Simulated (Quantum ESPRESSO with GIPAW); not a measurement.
# Why O(3) and O(2) differ in the NMR of Zn₄Si₂H₂O₉·H₂O

Zn₄Si₂H₂O₉·H₂O in the orthorhombic space group Imm2. GIPAW with PBEsol, as programmed for Quantum ESPRESSO, gave the shielding tensors, after the atoms had been relaxed with PBEsol-D3(BJ) in the given cell. The method adds up four parts: the currents of the core electrons, of the valence electrons as smooth waves, and two corrections for what these waves miss close to the nucleus, one diamagnetic and one paramagnetic.

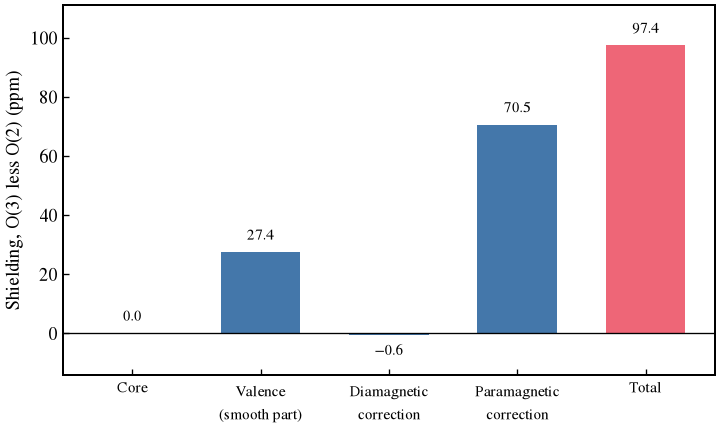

| site | neighbours | core | valence | diamagnetic corr. | paramagnetic corr. | shielding (ppm) |
| --- | --- | --- | --- | --- | --- | --- |
| O(2) | the bridge Si–O–Si (angle 148°) | 270.5 | 49.3 | 18.3 | −153.2 | 184.9 |
| O(5) | one Si and two Zn at 1.63 to 1.95 Å | 270.5 | 62.2 | 17.8 | −119.4 | 231.2 |
| O(4) | one Si and two Zn at 1.63 to 1.96 Å | 270.5 | 63.6 | 17.8 | −115.8 | 236.1 |
| O(1) | the oxygen of a water molecule | 270.5 | 72.7 | 17.9 | −95.5 | 265.6 |
| O(3) | the oxygen of a hydroxyl group | 270.5 | 76.7 | 17.7 | −82.6 | 282.3 |

O(3) is shielded by 97.4 ppm more than O(2). Most of this, 70.5 ppm, comes from the paramagnetic correction. The core part is that of the free atom and so the same on both. Paramagnetic currents need empty states that the field can mix in, so they answer to bonding far more than diamagnetic ones do.

Values given without a source come from calculations.

Wall times in the study that this comes from, which may hold more runs than are used here (PBEsol, Zn2SiH2O5, 20 atoms, k-mesh 5×5×5, cutoff 40 Ry), all on 4 MPI ranks of Arm Neoverse V1, shared host:

| program | run | wall time |
| --- | --- | --- |
| Quantum ESPRESSO's pw.x | SCF | 6.3 min |
| Quantum ESPRESSO's gipaw.x | NMR shieldings | 75 min |

Each time is that of one step. Some steps read the files of earlier runs, which need not all be listed here.

[This study's Quantum ESPRESSO runs used a patched development version (8.0dev).]
